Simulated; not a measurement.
# Quasiparticle gap of MoS2 (P-6m2)

Aim: the quasiparticle gap of MoS2 (P-6m2), starting from LDA.

Calculated with an electronic-structure code; LDA, then G0W0 on it, plane waves, PAW.

## (1) Starting point

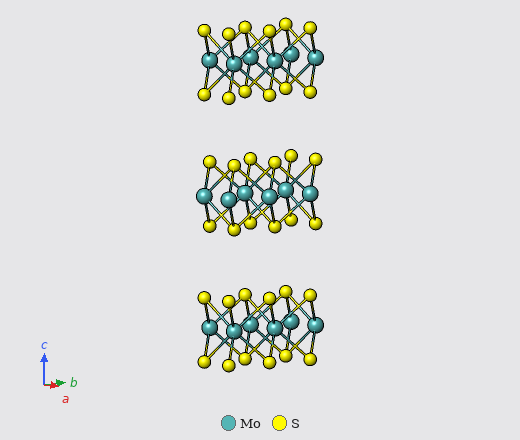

Start, viewed from the side, with the c axis up; molybdenum teal, sulfur yellow. 2×3×1 cells are drawn.

The cell and positions are those that the Materials Project relaxed with its own functionals (PBE, PBE+U or r2SCAN), kept fixed. This is not the form that MoS2 usually takes at ambient conditions. At the settings of the band run the largest force is still 0.39 eV/Å.

The logs state that the PAW files were generated under PBE.

## (2) Bands along the symmetry lines

Levels along a band path and on the mesh show where this functional puts the band edges.

This step: DFT, LDA, plane waves, PAW; PAW set soft_1.

input.yaml

```yaml
crystal:
  lattice:
    - [3.1840155185, 0.0, 0.0]
    - [-1.5920077592, 2.757438325, 0.0]
    - [0.0, 0.0, 28.3873198]
  atoms:
    - { symbol: Mo, position: [0.66666667, 0.33333333, 0.0] }
    - { symbol: Mo, position: [0.33333333, 0.66666667, 0.77183523] }
    - { symbol: Mo, position: [0.33333333, 0.66666667, 0.22816477] }
    - { symbol: S, position: [0.33333333, 0.66666667, 0.05466588] }
    - { symbol: S, position: [0.66666667, 0.33333333, 0.82650691] }
    - { symbol: S, position: [0.66666667, 0.33333333, 0.28281249] }
    - { symbol: S, position: [0.33333333, 0.66666667, 0.94533412] }
    - { symbol: S, position: [0.66666667, 0.33333333, 0.71718751] }
    - { symbol: S, position: [0.66666667, 0.33333333, 0.17349309] }
kpoints:
  mp_grid: { grid: [12, 12, 2] }
  band_path:
    path:
      - [[0.0, 0.0, 0.0], [0.5, 0.0, 0.0], [0.33333333, 0.33333333, 0.0], [0.0, 0.0, 0.0], [0.0, 0.0, 0.5], [0.5, 0.0, 0.5], [0.33333333, 0.33333333, 0.5], [0.0, 0.0, 0.5]]
      - [[0.5, 0.0, 0.5], [0.5, 0.0, 0.0]]
      - [[0.33333333, 0.33333333, 0.5], [0.33333333, 0.33333333, 0.0]]
    npoints: 10
hamiltonian:
  xc: lda
  pseudopotentials: { kind: paw, paw: { folder: soft_1 }, xc_functional: pbe }
scf:
  occupations: { method: fermi_dirac, width: 0.02 }
  n_extra_bands: 7
output:
  eigenvalues: true
  forces: true
  stress: true
  write_density: true
  write_potential: true
  elf: true
  volumetric_format: npy
```

Started as:

```console
> dft run input.yaml --threads 3 --pin off --max-ram 92160MiB --backend cuda --events-out ev --progress --plain --runs-dir out --devices 1 --max-vram 13GiB
```

Numbers of over 12 decimals in the logs are rounded to 6 here.

The program printed:

```text
scf.n_extra_bands = 7 over 39 filled bands (N_el = 78.0): the run solves 46 bands
GPUs: using 1 of 1 available (devices: 1).
Engine: dft, x86_64-unknown-linux-gnu
Pseudopotentials: kind: paw
Pseudopotential: Mo, paw, valence charge 14, recommended cutoff 420 eV (normal), soft_1/Mo.paw
Pseudopotential: S, paw, valence charge 6, recommended cutoff 420 eV (normal), soft_1/S.paw
Functional definition: SPW92
  exchange = slater_x
  correlation = pw_c
device memory: the entry about to start is reckoned to put 5.3 GiB on a device that reports 43.9 GiB free (of which the cap on the GPU budget leaves the run 13.0 GiB)
GPU FFT provider: cuFFT
GPU libraries: cuBLAS 13.8.2, cuFFT 12.4.0, cuSOLVER 12.3.4
Crystal: 9 atoms, lattice volume = 249.233 Å³
Basis set: ecut = 420 eV, 4895 PW (Γ)
Bands: 46, of which v1, the nominal top of the filled ones, is band 39 counted from 1 (38 counted from 0)
Symmetry: 12 space group operations
Space group: P-6m2 (ITA 187), of the structure as read, at distance tolerance 6.3e-5 Å
k-points: 38 of 288 (time reversal used)
Non-local potential: Mo, projectors of the file, l = 0: 3, l = 1: 2, l = 2: 2, l = 3: 1
Non-local potential: S, projectors of the file, l = 0: 2, l = 1: 2, l = 2: 1
PAW form: soft (Blöchl's): semilocal exchange-correlation on the pseudo side does not see the compensation charge
PAW frozen core: Mo, regenerated for the run's functional, and the local potential with it (the file was generated under x = pbe(κ = 0.804, μ = 0.219515), c = pbe(β = 0.066725))
PAW frozen core: S, regenerated for the run's functional, and the local potential with it (the file was generated under x = pbe(κ = 0.804, μ = 0.219515), c = pbe(β = 0.066725))
PAW one-centre angular grid: Mo, 590 points (default); XC on 64 Gauss nodes
PAW one-centre angular grid: S, 110 points (default); XC on 64 Gauss nodes
Initial density: superposition of atomic densities (neutral atoms: chi_scale 0, normalization atom)
Initial wavefunctions: pseudopotential atomic-orbital guess
GPU buffer pool allocated for 110592 grid points (all kernels)
GPU transforms: local potential and band sums: pruned to the plane-wave sphere, on 24×24×192
Functional: x = slater, c = lda
SCF iter   1: F=—  HF=-19759.008303 eV  |F-HF|=—  |Δ(HF+E_count)|=         —  Δρ=7.09e-2  dr2=1.90e1  ethr=3.10e-3  ⟨swp⟩=8.5  Hψ=9164  notcnv=0
preconditioner: auto → Resta (q_TF=auto, 2.248 Å⁻¹)  ε∞=5.2  [insulator: Δε(μ)=1.176 eV  Ē_g=8.425 eV  σ=0.020 eV  W_gap=1.00  n_scr=20 (ndim 8)  ℏωp=17.3 eV  f_vac=0.320  D(μ)=0.00/eV (n_scr^D=0)  ε∞_Penn≈5.2  vacuum switching on, ρ_ref=5.1e-3 e/Å³]
SCF iter   2: F=—  HF=-19755.280769 eV  |F-HF|=—  |Δ(HF+E_count)|=    3.73e0  Δρ=2.83e-2  dr2=5.23e0  ethr=3.10e-3  ⟨swp⟩=4.0  Hψ=4422  notcnv=0  defer=54
SCF iter   3: F=—  HF=-19754.613550 eV  |F-HF|=—  |Δ(HF+E_count)|=   6.67e-1  Δρ=1.48e-2  dr2=5.31e-1  ethr=3.10e-3  ⟨swp⟩=3.1  Hψ=2995  notcnv=0  defer=46
SCF iter   4: F=—  HF=-19754.452928 eV  |F-HF|=—  |Δ(HF+E_count)|=   1.61e-1  Δρ=3.04e-3  dr2=5.36e-2  ethr=6.81e-4  ⟨swp⟩=3.0  Hψ=3401  notcnv=0  defer=46
SCF iter   5: F=—  HF=-19754.446552 eV  |F-HF|=—  |Δ(HF+E_count)|=   6.38e-3  Δρ=1.00e-3  dr2=4.57e-3  ethr=6.87e-5  ⟨swp⟩=3.2  Hψ=3134  notcnv=0  defer=46
SCF iter   6: F=—  HF=-19754.446217 eV  |F-HF|=—  |Δ(HF+E_count)|=   3.35e-4  Δρ=2.83e-4  dr2=6.18e-4  ethr=5.85e-6  ⟨swp⟩=2.7  Hψ=2748  notcnv=0  defer=46
SCF iter   7: F=—  HF=-19754.446115 eV  |F-HF|=—  |Δ(HF+E_count)|=   1.03e-4  Δρ=2.97e-4  dr2=5.89e-4  ethr=7.92e-7  ⟨swp⟩=2.3  Hψ=3045  notcnv=0  defer=46
SCF iter   8: F=—  HF=-19754.446110 eV  |F-HF|=—  |Δ(HF+E_count)|=   4.28e-6  Δρ=1.47e-4  dr2=1.32e-4  ethr=7.56e-7  ⟨swp⟩=2.1  Hψ=1978  notcnv=0  defer=46
SCF iter   9: F=—  HF=-19754.446053 eV  |F-HF|=—  |Δ(HF+E_count)|=   5.76e-5  Δρ=4.92e-5  dr2=1.65e-5  ethr=1.69e-7  ⟨swp⟩=2.0  Hψ=2344  notcnv=0  defer=46
SCF iter  10: F=—  HF=-19754.446312 eV  |F-HF|=—  |Δ(HF+E_count)|=   2.60e-4  Δρ=1.12e-5  dr2=1.09e-6  ethr=2.11e-8  ⟨swp⟩=2.2  Hψ=2707  notcnv=0  defer=46
SCF iter  11: F=-19754.446312 eV  HF=-19754.446312 eV  |F-HF|=1.36e-8  |Δ(HF+E_count)|=   3.31e-8  Δρ=3.31e-6  dr2=4.97e-8  ethr=1.28e-10  ⟨swp⟩=21.3  Hψ=23115  notcnv=0
SCF 1 converged in 11 iterations: F = -19754.446312 eV  dr2 = 4.97e-8
  greatest PAW one-centre occupation: 0.998 electrons in one spin orbital (limit 2), on the Mo atom at site 2 (counted from 0), in its partial waves of l = 0
device memory: the entry about to start is reckoned to put 4.2 GiB on a device that reports 39.3 GiB free (of which the cap on the GPU budget leaves the run 13.0 GiB)
NSCF: frozen V_eff on 93 k-points
WARN: The output density's exchange-correlation potential varies sharply where the density is thin. Do not read a vacuum level from v_tot or v_xc, or from such a field of the output density. On a cell that repeats whose density bears no net charge and no dipole along the vacuum's axis use v_es (v_loc + v_h of the components); under efield.dipole_correction with no amplitude use v_es + v_field, which holds any externa [...]
SCF converged after 11 iterations
Free energy (F): -19754.446312 eV
Harris-Foulkes:  -19754.446312 eV  (|F-HF|=1.36e-8)
Internal energy: -19754.446312 eV  (E = F + TS)
E sigma→0 (E₀):  -19754.446312 eV
Fermi energy:    5.267862 eV
--- Per-component energies (eV) ---
  E_band       = -931.348356
  E_kinetic    = 1902.961406
  E_local      = -40637.461171  (includes V_loc(G=0)·N_el)
  E_nonlocal   = 672.245303
  E_hartree    = 19418.150082
  E_xc         = -1054.851257
  E_vxc        = -1155.776373  (∫ρ·V_xc dr)
  E_paw        = -12760.058560  (= ΣΔE_a)
  E_vpaw       = -549.613492  (= ΣTr[D̂ρ^β])
  E_aug_tail   = 0.000116  (compensation charges beyond the density's cutoff)
  E_ewald      = 12702.230137
  E_core_change = 2.337633  (= ΣΔE_core)
  E_smearing   = -0.000000  (= −TS)
  E_closure    = -0.000000  (closes the sum)
  Σ components = -19754.446312   (vs F -19754.446312, Δ=0.00e0)
--- Forces (eV/Å), atoms counted from 1 ---
  atom   1  Mo    -0.00000000     0.00000000     0.00000000
  atom   2  Mo     0.00000000    -0.00000000     0.00210172
  atom   3  Mo     0.00000000    -0.00000000    -0.00210172
  atom   4  S      0.00000000     0.00000000    -0.30778515
  atom   5  S     -0.00000000    -0.00000000    -0.30800947
  atom   6  S     -0.00000000    -0.00000000    -0.39481428
  atom   7  S      0.00000000     0.00000000     0.30778515
  atom   8  S     -0.00000000    -0.00000000     0.39481428
  atom   9  S     -0.00000000    -0.00000000     0.30800947
  max |Σ_I F_I| component: 8.56e-17 eV/Å
--- Stress (GPa, compression-positive) ---
       -4.365400       0.000000       0.000000
        0.000000      -4.365400       0.000000
        0.000000       0.000000      -2.757301
  P = ⅓ Tr σ = -3.8294 GPa (-38.294 kbar)
--- Band table (eV; the first three rows and the last of 38) ---
  k-point 0: bands = [... 35 lower, 3.0797, 4.0350, 4.4297, 4.7122, 6.9955, 6.9955, 7.0016, 7.0016, ... 3 higher]
  k-point 1: bands = [... 35 lower, 3.0797, 4.0350, 4.4297, 4.7122, 6.9955, 6.9955, 7.0016, 7.0016, ... 3 higher]
  k-point 2: bands = [... 35 lower, 3.3966, 4.0198, 4.3589, 4.5778, 6.8524, 6.8623, 6.8775, 6.9875, ... 3 higher]
  k-point 37: bands = [... 35 lower, 2.1920, 4.1621, 4.1979, 4.2322, 5.8588, 5.8596, 5.8598, 7.0270, ... 3 higher]
```

Elapsed: 15 s, on 1 × NVIDIA H100 80GB HBM3 (shared by 6 runs) with 3 threads of AMD EPYC 7R13 (Zen 3), shared host; peak memory 1.1 GiB; 22 s of CPU time.

In the SCF lines HF is the Harris–Foulkes energy and dr2 the Hartree energy of the density residual, in eV; the loop may stop once dr2 is under the threshold and the program's other checks hold. Hψ counts applications of the Hamiltonian.

This step gave:

```yaml
pressure: -3.829 GPa
filled_bands: 39
gap: 1.147 eV
valence_top_at: Γ
conduction_bottom_at: K
least_direct_gap: 1.627 eV
```

Over mesh and path the gap is 1.147 eV, from k = Γ to k = (0.333, 0.333, 0.000). The least direct gap found is 1.627 eV, at k = (0.333, 0.333, 0.000). The program's warnings for this run: xc potential rough in thin density.

The electronic bands at the labelled points (eV, zero at the top of the highest nominally filled band):

| point | band 36 | band 37 | band 38 | band 39 | band 40 | band 41 | band 42 | band 43 |
| --- | --- | --- | --- | --- | --- | --- | --- | --- |
| Γ | -1.63 | -0.68 | -0.28 | 0.00 | 2.28 | 2.28 | 2.29 | 2.29 |
| M | -1.42 | -1.13 | -1.10 | -1.08 | 1.74 | 1.75 | 1.76 | 2.20 |
| K | -2.52 | -0.55 | -0.51 | -0.48 | 1.15 | 1.15 | 1.15 | 2.31 |
| Γ | -1.63 | -0.68 | -0.28 | 0.00 | 2.28 | 2.28 | 2.29 | 2.29 |
| A | -1.63 | -0.68 | -0.28 | 0.00 | 2.28 | 2.28 | 2.29 | 2.29 |
| L | -1.42 | -1.13 | -1.10 | -1.08 | 1.74 | 1.75 | 1.76 | 2.20 |
| H | -2.52 | -0.55 | -0.51 | -0.48 | 1.15 | 1.15 | 1.15 | 2.31 |
| A | -1.63 | -0.68 | -0.28 | 0.00 | 2.28 | 2.28 | 2.29 | 2.29 |
| jump to L | -1.42 | -1.13 | -1.10 | -1.08 | 1.74 | 1.75 | 1.76 | 2.20 |
| M | -1.42 | -1.13 | -1.10 | -1.08 | 1.74 | 1.75 | 1.76 | 2.20 |
| jump to H | -2.52 | -0.55 | -0.51 | -0.48 | 1.15 | 1.15 | 1.15 | 2.31 |
| K | -2.52 | -0.55 | -0.51 | -0.48 | 1.15 | 1.15 | 1.15 | 2.31 |

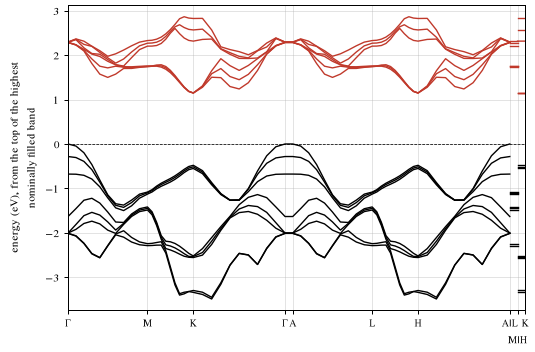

Electronic bands along the path; lines of filled and empty bands in two colours.

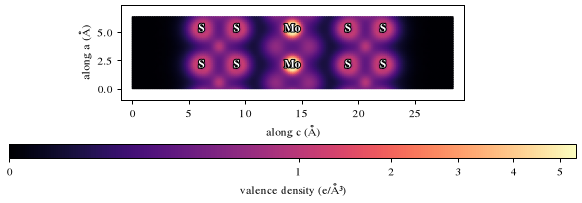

Valence density in the ca plane at fractional y = 0.333, with atoms of Mo and S within 0.2 Å of it. It is the smooth field of the valence electrons, not physical close to the nuclei. The colour scale is stretched toward low values.

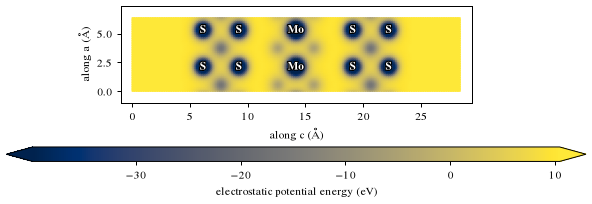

Electrostatic potential energy in the ca plane at fractional y = 0.333, with atoms of Mo and S within 0.2 Å of it. With pseudopotentials it is smooth inside the atoms' cores, unlike the true potential.

(Continued in part 2 of 2.)

[Paths, hosts, dates, memory and timing lines, banners, echoed tables and standing remarks are left out of the program output.]

[Logs are printed without paths, hosts, clocks, repeated set-up lines and the standing remarks that a program may print on its own settings, such as how far it seeks lower states.]

[Runs of the session that timed out or met a known fault of the program may be left out.]

[Cells called generated may have been cut or substituted from an entry of the Crystallography Open Database or the Materials Project.]

[Hosts, paths, dates, database ids (printed as entryN), source tags and the programs' standing remarks are cut or masked in the printed files.]

[Where an RPA ε∞ is given, it is that of the G0W0 mesh and is not shown converged in it. Names of k-points follow the symmetry that the program found, which can be lower than the space group named. Band edges on a path are those of the sampled points; other points can move an edge, and change direct to indirect where valleys lie close.]

[Hybrid gaps are those of their k-mesh and are not shown converged in it.]
